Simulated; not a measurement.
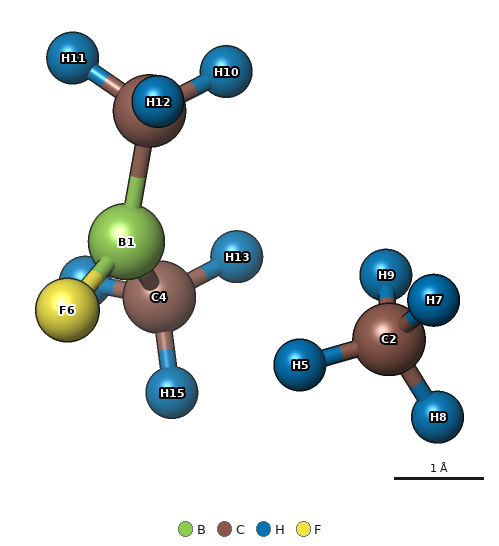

Figure 1. The structure (ball-and-stick view, seen at a tilt; atoms are numbered from 1 in the order of the input). Bond lengths as drawn: B–C 1.56 Å, B–F 1.34 Å and C–H 1.09 to 1.10 Å.

## Single-point calculation of C3H10BF

The run: single-point calculation of C3H10BF. Method and program: RKS PBE0-D4/def2-TZVPP.

The geometry is the product side of a reaction. The reaction was set up to form B1–F6 and C2–H5 and to break B1–C2 and H5–F6 (atoms counted from 1 in the order of the input); sticks are drawn by distance alone. The geometry comes from this level: PBE0-D4/def2-TZVP.

**Input file**
```yaml
crystal:
  periodic: [false, false, false]
  atoms:
    - {symbol: B, position_ang: [-0.695950, 0.581102, -0.737943]}
    - {symbol: C, position_ang: [1.705844, -0.143986, 1.694939]}
    - {symbol: C, position_ang: [0.097319, -0.185896, -1.845222]}
    - {symbol: C, position_ang: [-1.848256, -0.010677, 0.136913]}
    - {symbol: H, position_ang: [1.430534, 0.844564, 1.328085]}
    - {symbol: F, position_ang: [-0.413336, 1.880032, -0.575993]}
    - {symbol: H, position_ang: [2.769507, -0.309265, 1.525924]}
    - {symbol: H, position_ang: [1.492073, -0.206669, 2.761538]}
    - {symbol: H, position_ang: [1.134827, -0.908508, 1.167816]}
    - {symbol: H, position_ang: [0.163374, -1.260189, -1.665320]}
    - {symbol: H, position_ang: [-0.437748, -0.059381, -2.795989]}
    - {symbol: H, position_ang: [1.099512, 0.221444, -1.995619]}
    - {symbol: H, position_ang: [-1.752419, -1.084026, 0.309319]}
    - {symbol: H, position_ang: [-2.793827, 0.136213, -0.402241]}
    - {symbol: H, position_ang: [-1.951354, 0.505241, 1.093993]}
basis:
  gaussian: {orbitals: def2-TZVPP}
hamiltonian: {xc: pbe0, dispersion: d4}
output: {orbitals: {seedname: orbitals}}
```

Machine: 8 threads of Arm Neoverse V1, 23 GiB of memory available, shared host.

Launch command:
```bash
dft run in.yaml --threads 8 --pin off --events-out ev --progress --plain --max-ram 19148MiB
```

**What the program printed**
```
Functional definition: PBE0
  name "PBE0"
  cite "Adamo & Barone, J. Chem. Phys. 110, 6158 (1999) doi:10.1063/1.478522"
  cite "Perdew, Burke & Ernzerhof, Phys. Rev. Lett. 77, 3865 (1996) doi:10.1103/PhysRevLett.77.3865"
  parent pbe
  parameter a = 0.25
  parameter kappa = 0.804
  parameter beta = 0.06672455060314922
  exchange = (1 - a)*pbe_x(kappa = kappa, mu = beta*pi^2/3) + a*exact_x
  correlation = pbe_c(beta = beta)
1455 factors; their error is unknown
mean field evaluation 1: about -6651.1712 eV, gradient 7.9e1 eV
mean field evaluation 2: about -6649.6741 eV, gradient 7.9e1 eV
mean field evaluation 4: about -6664.6126 eV, gradient 2.3e0 eV
mean field evaluation 8: about -6664.6257 eV, gradient 1.7e-2 eV
mean field evaluation 16: about -6664.6199 eV, gradient 2.0e-5 eV
mean field -6664.61985680 eV, -244.9202622958 hartree, gradient 2.0e-5 eV, S^2 0.000000; 0 other end points of the search recorded, 0 dependent functions left out
reference -6664.61989400 eV, -244.9202636629 hartree; 21, 21 occupied and 274, 274 virtual orbitals, 1455 factors
Total energy: -6664.79972717 eV, -244.9268724100 hartree
```

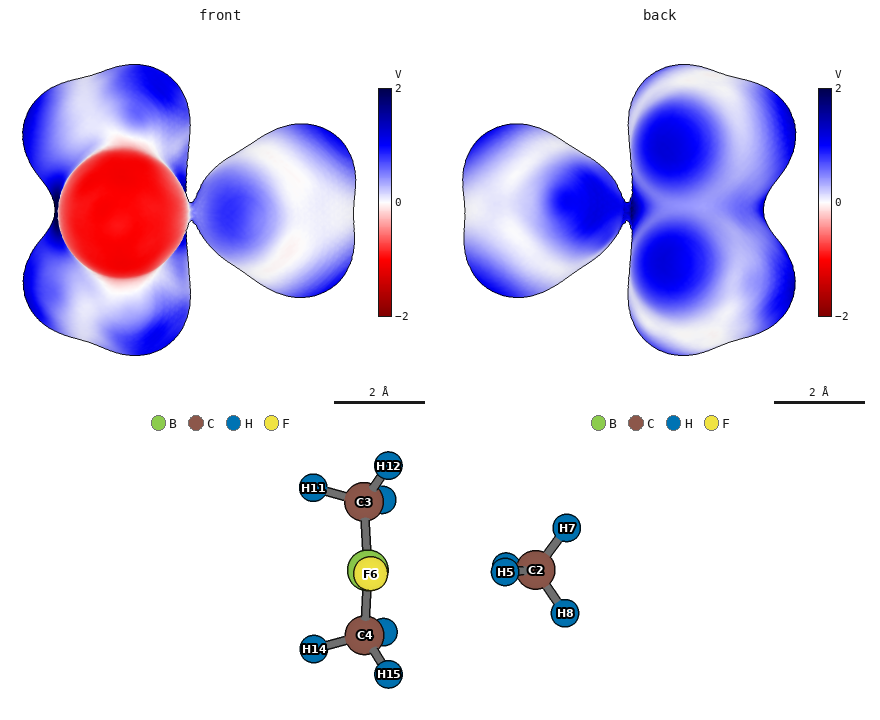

Figure 2. The molecular electrostatic potential painted on the density surface at 0.004 e/bohr³, seen at a tilt and from behind; the colour scale runs from red (negative) to blue (positive). The bare structure is drawn below in the same view. A positive charge is drawn to the negative regions and a negative charge to the positive ones.

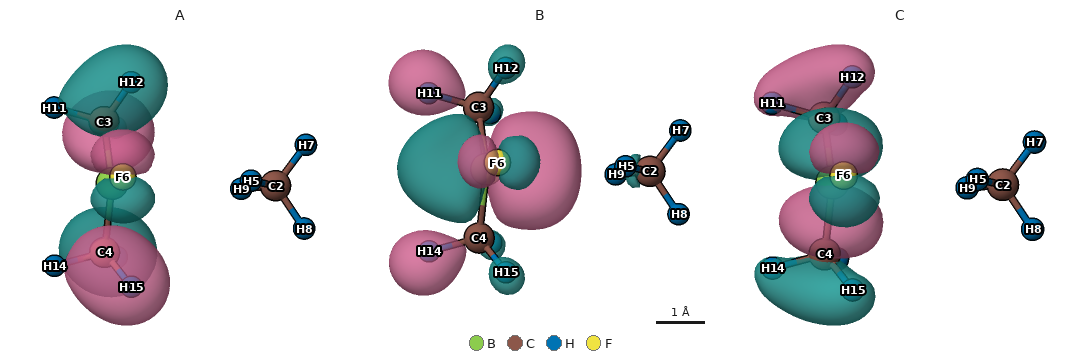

Figure 3. Three frontier orbitals at ±0.1 Å⁻³ᐟ² (teal and pink are the two phases). A is the HOMO−1 (−10.66 eV). Its weight (Hirshfeld) is mainly on C4 (25 %), C3 (20 %), F6 (15 %), H13 (10 %) and H12 (10 %). C is the HOMO (−8.68 eV). It lies mainly on C3 (25 %), C4 (25 %), B1 (20 %) and F6 (15 %). B is the LUMO (0.12 eV). By Hirshfeld shares it lies mainly on B1 (45 %), F6 (10 %), C4 (10 %) and C3 (10 %). The HOMO–LUMO gap is 8.80 eV between the orbital energies.

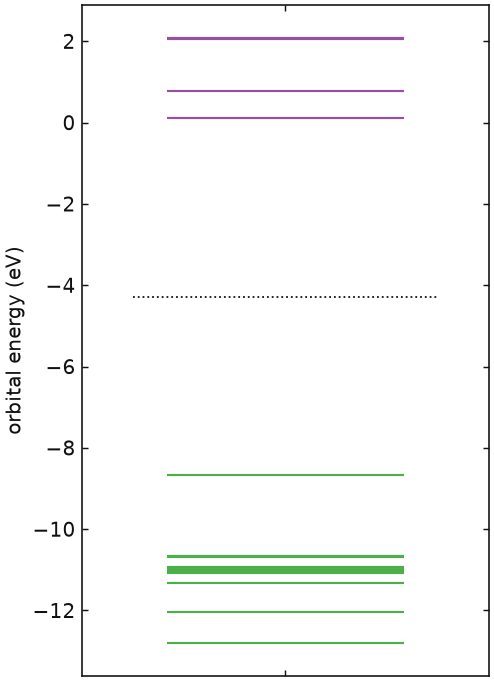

Figure 4. Orbital energies near the frontier; the dotted line parts filled from empty levels, and levels within 0.02 eV of each other stand side by side. Highest filled −8.68 eV, lowest empty 0.12 eV, 8.80 eV apart.

**Summary**

- outcome: converged
- total energy: −6664.7997 eV
- mean-field energy: −6664.6199 eV
- dispersion energy: −0.1798 eV
- SCF solution under orbital rotations: stable
- HOMO: −8.68 eV
- LUMO: 0.12 eV
- wall time: 1.9 s (CPU time 13 s)
- peak memory: 0.7 GiB
